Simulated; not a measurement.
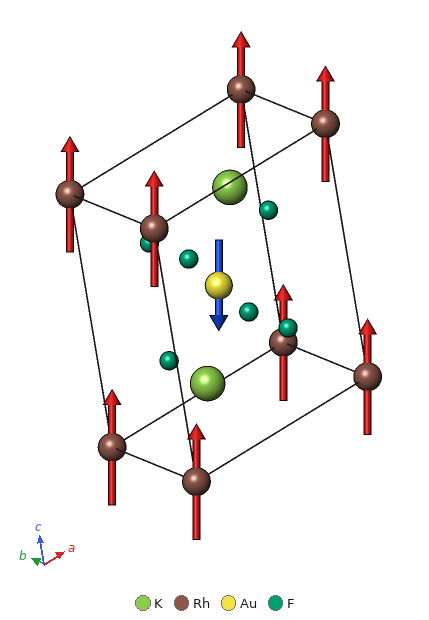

A spheres-only rendering, viewed slightly off an axis. The wireframe shows the simulation cell. Arrows are the site magnetic moments above 0.25 μB (those induced on non-metal atoms are left out); longer means larger, and red and blue are up and down (without spin-orbit coupling the axis itself is arbitrary).

This is the state reached for K₂RhAuF₆. Method used: unnamed code, DFT PBEsol, scalar-relativistic, plane waves, PAW. It ran with a cutoff energy of 420 eV, k-points on an 8×8×8 grid, Gaussian smearing of 0.05 eV, collinear spins.

### What order do the moments form, and how large are they?

Ferrimagnetic (within this cell). Site moments: 1 Rh +1.3 μB and 1 Au −0.6 μB. The net spin moment of the whole cell is 0.5 μB.

Its origin is a structure listed in the Materials Project. The cell was then strained or its atoms displaced on purpose. It was run through an electronic-structure code as a DFT input.

At this level of theory the cell isn't at rest (stretched, at -6 GPa and forces up to 1.2 eV/Å), so its distances can differ from those at equilibrium, the more so the softer the solid, and its magnetic state may change on relaxation.

The PBEsol single point behind this (10 atoms in its input) took 64 s of wall time on 2 threads (processor not recorded). The command was `dft run input.yaml --threads 2 --pin off --max-ram 2662MiB --backend cpu --events-out ev --progress --plain --runs-dir out`. The program was a development build.
